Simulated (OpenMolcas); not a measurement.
# HNC (hydrogen isocyanide), step by step

Aim: the energy (HF/STO-3G), then the energy (CASSCF(2,2)/STO-3G), then the energy (CASPT2(2,2)/STO-3G), then a single-point energy (SC-NEVPT2(2,2)/STO-3G), then the energy (MRCI(2,2)/STO-3G) of HNC (hydrogen isocyanide). 

The calculation is run with OpenMolcas 26.06.

1 further run of the same task is left out (set aside as unsound or not needed).

**What is known from experiment.**

For gaseous hydrogen isocyanide in its ground vibrational state, the rotational constant B of HN¹³C is 43545.6000 ± 0.0047 MHz (one standard deviation), from a fit that combines the J = 1–0 frequency observed in the dark cloud LDN 1512 with laboratory data [1]. Hyperfine structure in the same astronomical transition gives ¹⁴N quadrupole couplings eQq of 272.5 ± 5.1 kHz for HN¹³C, with the other hyperfine parameters held fixed, and 288.2 ± 7.1 kHz for DNC [1]. An earlier laboratory value for HNC, quoted in the same paper, is 264.5 ± 4.6 kHz, which agrees with that for HN¹³C within the uncertainties [1]. Deuteration alters the zero-point averaging, which may explain part of the higher DNC value. The deuterium coupling in DNC is 265.9 ± 8.3 kHz [1].

A weak emission band near 3650 cm⁻¹, recovered by spectral reconstruction after photolysis of methyl cyanoformate at 193 nm, is tentatively assigned to the N–H stretch [2]. Anharmonicity places this fundamental roughly 170 cm⁻¹ below the harmonic wavenumber. The N–C stretch lies at 2027.6 cm⁻¹ in solid argon at 5 K, with a matrix-site variant at 2023.5 cm⁻¹ that weakens on annealing [4]. Circumstellar HNC around V4334 Sgr absorbs at 21.61 µm [3], a position that matches the bending fundamental, near 460 cm⁻¹.

Sources

[1] "Hyperfine structure in the J = 1-0 transitions of DCO+, DNC, and HN13C: astronomical observations and quantum-chemical calculations" (2009, arXiv:0909.0390)
[2] "Predissociation of methyl cyanoformate: The HCN and HNC channels" (2016, arXiv:1606.06230)
[3] "The infrared view of dust and molecules around V4334 Sgr (Sakurai's Object): a 20-year retrospective" (2020, arXiv:2002.00907)
[4] "Cyanides, Isocyanides, and Hydrides of Zn, Cd and Hg from Metal Atom and HCN Reactions: Matrix Infrared Spectra and Electronic Structure Calculations" (2021, doi:10.1002/cphc.202100011)

The runs below aren't set against these values.

### 1 The structure to begin with

HNC: 3 atoms, total charge 0, spin state singlet. As SMILES, `[C-]#[NH+]`. One bond was lengthened or shortened from a relaxed shape.

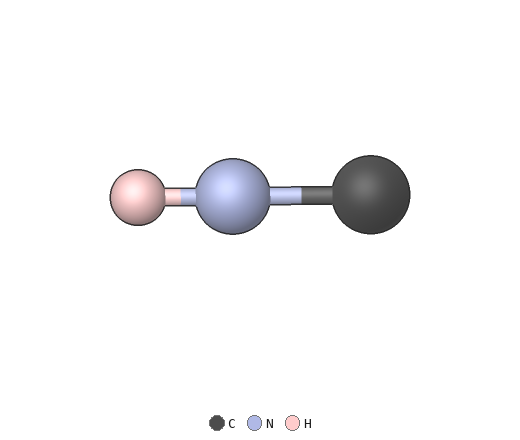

The structure, seen from a chosen angle (carbon dark grey, nitrogen light blue, hydrogen pink).

### 2 The energy at HF/STO-3G (run 1)

mol.xyz

```xyz
3

C     -0.787165     1.115382    -0.304965
N      0.031410    -0.044070     0.012200
H      0.592060    -0.839450     0.229340
```

step1.input

```
>>> EXPORT MOLCAS_PRINT=2
&GATEWAY
BASLIB=$CurrDir
COORD=mol.xyz
BASIS=STO-3G
GROUP=NoSym
&SEWARD
&SCF
PRORBITALS=1 1
```

The basis set STO-3G is read from a file made from the Basis Set Exchange's data (not shown).

The run is started by

```
export MOLCAS_MEM=1860
pymolcas step1.input > step1.log
```

Standard output:

```text
--- Start Module: gateway ---
[...]
--- Stop Module: gateway /rc=_RC_ALL_IS_WELL_ ---
--- Start Module: seward ---
[...]
      Basis functions           11
--- Stop Module: seward /rc=_RC_ALL_IS_WELL_ ---
--- Start Module: scf ---
[...]
       Convergence after   9 Iterations
[...]
::    Total SCF energy                                -91.5116269495
[...]
      Total spin, S                                     0.0000000000
[...]
      Total electronic charge=   14.000000
      Total            charge=   -0.000000
[...]
      Dipole Moment (debye):
      Origin of the operator (angstrom)=   -0.3113    0.4414   -0.1206
                   X=  7.5012E-01               Y= -1.0653E+00               Z=  2.9044E-01           Total=  1.3349E+00
      Quadrupole Moment (debye*angstrom):
[...]
--- Stop Module: scf /rc=_RC_ALL_IS_WELL_ ---
[...]
```

It took 1.6 s on 1 thread of Arm Neoverse V1, shared host; peak memory 0.37 GiB.

### 3 A single-point energy at CASSCF(2,2)/STO-3G (run 2)

mol.xyz is that of step 2.

step2.input

```
&GATEWAY
 BasLib
 $CurrDir
 Coord
 mol.xyz
 Basis
 STO-3G
 Group
 NoSym

&SEWARD

&RASSCF
 FileOrb
 $CurrDir/step1.ScfOrb
 Spin
 1
 Nactel
 2 0 0
 Inactive
 6
 Ras2
 2
 OrbListing
 Nothing
```

The basis set STO-3G is read from a file made from the Basis Set Exchange's data (not shown).

The run is started by

```
export MOLCAS_MEM=1860
pymolcas step2.input > step2.log
```

Standard output:

```text
--- Start Module: gateway ---
[...]
--- Stop Module: gateway /rc=_RC_ALL_IS_WELL_ ---
--- Start Module: seward ---
[...]
      Basis functions           11
--- Stop Module: seward /rc=_RC_ALL_IS_WELL_ ---
--- Start Module: rasscf ---
[...]
      Number of active orbitals                  2
[...]
      Spin quantum number                      0.0
[...]
      Active orbitals                            2
[...]
      Number of CSFs                             3
[...]
      Number of root(s) required                 1
[...]
      Convergence after 33 iterations
[...]
      printout of CI-coefficients larger than  0.05 for root  1
      energy=     -91.570934
      conf/sym  11     Coeff  Weight
             1  20  -0.94432 0.89175
             3  02   0.32902 0.10825
      Natural orbitals and occupation numbers for root  1
      sym 1:   1.783491   0.216509
      ************************************************************************************************************************
      *                                                    Final results                                                     *
[...]
::    RASSCF root number  1 Total energy:    -91.57093358
[...]
      Total electronic charge=   14.000000
      Total            charge=   -0.000000
[...]
      Dipole Moment (debye):
      Origin of the operator (angstrom)=   -0.3113    0.4414   -0.1206
                   X=  1.0449E+00               Y= -1.4823E+00               Z=  4.0431E-01           Total=  1.8580E+00
      Quadrupole Moment (debye*angstrom):
[...]
--- Stop Module: rasscf /rc=_RC_ALL_IS_WELL_ ---
[...]
```

It took 2.1 s on 1 thread of Arm Neoverse V1, shared host; peak memory 0.37 GiB.

### 4 A single-point energy at CASPT2(2,2)/STO-3G (run 3)

mol.xyz is that of step 3.

step3.inp

```
>>> EXPORT MOLCAS_PRINT=2

&gateway
 baslib=$CurrDir
 coord=mol.xyz
 basis=STO-3G
 group=NoSym

&seward

&rasscf
 fileorb=$CurrDir/step2.RasOrb
 spin=1
 nactel=2 0 0
 inactive=6
 ras2=2
 orblisting=Nothing

&caspt2
 imaginary=0.1
 frozen=2
```

The basis set STO-3G is read from a file made from the Basis Set Exchange's data (not shown).

The run is started by

```
export MOLCAS_MEM=1860
pymolcas step3.inp > step3.log
```

Standard output:

```text
--- Start Module: gateway ---
[...]
--- Stop Module: gateway /rc=_RC_ALL_IS_WELL_ ---
[...]
      Basis functions           11
[...]
--- Start Module: rasscf ---
[...]
      Number of active orbitals                  2
[...]
      Spin quantum number                      0.0
[...]
      Active orbitals                            2
[...]
      Number of CSFs                             3
[...]
      Number of root(s) required                 1
[...]
      Convergence after  4 iterations
[...]
      printout of CI-coefficients larger than  0.05 for root  1
      energy=     -91.570934
      conf/sym  11     Coeff  Weight
             1  20  -0.94432 0.89174
             3  02   0.32903 0.10826
      Natural orbitals and occupation numbers for root  1
      sym 1:   1.783483   0.216517
      ************************************************************************************************************************
      *                                                    Final results                                                     *
[...]
::    RASSCF root number  1 Total energy:    -91.57093358
[...]
      Total electronic charge=   14.000000
      Total            charge=   -0.000000
[...]
      Dipole Moment (debye):
      Origin of the operator (angstrom)=   -0.3113    0.4414   -0.1206
                   X=  1.0448E+00               Y= -1.4821E+00               Z=  4.0429E-01           Total=  1.8579E+00
      Quadrupole Moment (debye*angstrom):
[...]
--- Stop Module: rasscf /rc=_RC_ALL_IS_WELL_ ---
--- Start Module: caspt2 ---
[...]
      E2 (Variational):          -0.1056258139
      Total energy:             -91.6765593928
[...]
      Reference weight:           0.94058
[...]
::    CASPT2 Root  1     Total energy:    -91.67655939
[...]
--- Stop Module: caspt2 /rc=_RC_ALL_IS_WELL_ ---
[...]
```

Run time: 1.6 s. Hardware: 1 thread of Arm Neoverse V1, shared host; peak memory 0.37 GiB.

### 5 The energy at SC-NEVPT2(2,2)/STO-3G (run 4)

mol.xyz is that of step 4.

step4.input

```
&GATEWAY
 BasLib=$CurrDir
 Coord=mol.xyz
 Basis=STO-3G
 Group=NoSym

&SEWARD

&RASSCF
 FileOrb=$CurrDir/step2.RasOrb
 Spin=1
 Nactel=2 0 0
 Inactive=6
 Ras2=2
 OrbListing=Nothing

&CASPT2
 SC-NEVPT2
 Frozen=2
```

The basis set STO-3G is read from a file made from the Basis Set Exchange's data (not shown).

The run is started by

```
export MOLCAS_MEM=1860
pymolcas step4.input > step4.log
```

Standard output:

```text
--- Start Module: gateway ---
[...]
--- Stop Module: gateway /rc=_RC_ALL_IS_WELL_ ---
[...]
      Basis functions           11
[...]
--- Start Module: rasscf ---
[...]
      Number of active orbitals                  2
[...]
      Spin quantum number                      0.0
[...]
      Active orbitals                            2
[...]
      Number of CSFs                             3
[...]
      Number of root(s) required                 1
[...]
      Convergence after  4 iterations
[...]
      printout of CI-coefficients larger than  0.05 for root  1
      energy=     -91.570934
      conf/sym  11     Coeff  Weight
             1  20  -0.94432 0.89174
             3  02   0.32903 0.10826
      Natural orbitals and occupation numbers for root  1
      sym 1:   1.783483   0.216517
      ************************************************************************************************************************
      *                                                    Final results                                                     *
[...]
::    RASSCF root number  1 Total energy:    -91.57093358
[...]
      Total electronic charge=   14.000000
      Total            charge=   -0.000000
[...]
      Dipole Moment (debye):
      Origin of the operator (angstrom)=   -0.3113    0.4414   -0.1206
                   X=  1.0448E+00               Y= -1.4821E+00               Z=  4.0429E-01           Total=  1.8579E+00
      Quadrupole Moment (debye*angstrom):
[...]
--- Stop Module: rasscf /rc=_RC_ALL_IS_WELL_ ---
--- Start Module: caspt2 ---
[...]
      E2 (Variational):          -0.1070923110
[...]
      E2 (Variational):          -0.1067299263
      Total energy:             -91.6776635052
[...]
      Reference weight:           0.93894
[...]
::    SC-NEVPT2 Root  1     Total energy:    -91.67766351
[...]
--- Stop Module: caspt2 /rc=_RC_ALL_IS_WELL_ ---
[...]
```

Run time: 1.6 s. Hardware: 1 thread of Arm Neoverse V1, shared host; peak memory 0.37 GiB.

### 6 The energy at MRCI(2,2)/STO-3G (run 5)

mol.xyz is that of step 5.

step5.inp

```
&GATEWAY
BasLib=$CurrDir
Coord=mol.xyz
Basis=STO-3G
Group=NoSym
&SEWARD
&RASSCF
FileOrb=$CurrDir/step2.RasOrb
Spin=1
Nactel=2 0 0
Inactive=6
Ras2=2
OrbListing=Nothing
&MOTRA
LumOrb
Frozen=2
&GUGA
Electrons=10
Spin=1
Inactive=4
Active=2
CIAll=1
&MRCI
SDCI
```

The basis set STO-3G is read from a file made from the Basis Set Exchange's data (not shown).

The run is started by

```
export MOLCAS_MEM=1860
pymolcas step5.inp > step5.log
```

Standard output:

```text
--- Start Module: gateway ---
[...]
--- Stop Module: gateway /rc=_RC_ALL_IS_WELL_ ---
[...]
      Basis functions           11
[...]
      Number of active orbitals                  2
[...]
      Spin quantum number                      0.0
[...]
      Active orbitals                            2
[...]
      Number of CSFs                             3
[...]
      Number of root(s) required                 1
[...]
      Convergence after  4 iterations
[...]
      printout of CI-coefficients larger than  0.05 for root  1
      energy=     -91.570934
      conf/sym  11     Coeff  Weight
             1  20  -0.94432 0.89174
             3  02   0.32903 0.10826
      Natural orbitals and occupation numbers for root  1
      sym 1:   1.783483   0.216517
      ************************************************************************************************************************
      *                                                    Final results                                                     *
[...]
::    RASSCF root number  1 Total energy:    -91.57093358
[...]
      Dipole Moment (debye):
      Origin of the operator (angstrom)=   -0.3113    0.4414   -0.1206
                   X=  1.0448E+00               Y= -1.4821E+00               Z=  4.0429E-01           Total=  1.8579E+00
      Quadrupole Moment (debye*angstrom):
[...]
--- Start Module: guga ---
[...]
--- Stop Module: guga /rc=_RC_ALL_IS_WELL_ ---
[...]
       (But an ACPF correction will be computed)
       USE THE DEFAULT ACPF G-VALUE GFAC=  0.20000000000000001
[...]
                      CI ENERGY:   -91.70836438
[...]
                ACPF CORRECTION:    -0.01824167
[...]
      Total electronic charge=   14.000000
      Total            charge=   -0.000000
[...]
     ACPF CORRECTION:     -0.01824167
[...]
  CI State   1     Total energy:    -91.70836438     QDav:     -0.02358471     QACPF:     -0.01824167
[...]
```

Wall time 1.8 s (1 thread of Arm Neoverse V1, shared host); peak memory 0.37 GiB.

### 7 Results

| quantity | value |
| --- | --- |
| run 1, HF/STO-3G: total energy | -91.51163 Eh |
| run 1, HF/STO-3G: dipole moment | 1.33 D |
| run 1, HF/STO-3G: HOMO energy | -8.85 eV |
| run 1, HF/STO-3G: LUMO energy | 7.00 eV |
| run 1, HF/STO-3G: HOMO–LUMO gap | 15.85 eV |
| run 2, CASSCF(2,2)/STO-3G | no result (a known fault or a wrong state: its values are left out) |
| run 3, CASPT2(2,2)/STO-3G | no result (a known fault or a wrong state: its values are left out) |
| run 4, SC-NEVPT2(2,2)/STO-3G | no result (a known fault or a wrong state: its values are left out) |
| run 5, MRCI(2,2)/STO-3G | no result (a known fault or a wrong state: its values are left out) |

What this shows: 4 of the 5 runs ended normally but are set aside, since settings or state are in doubt.
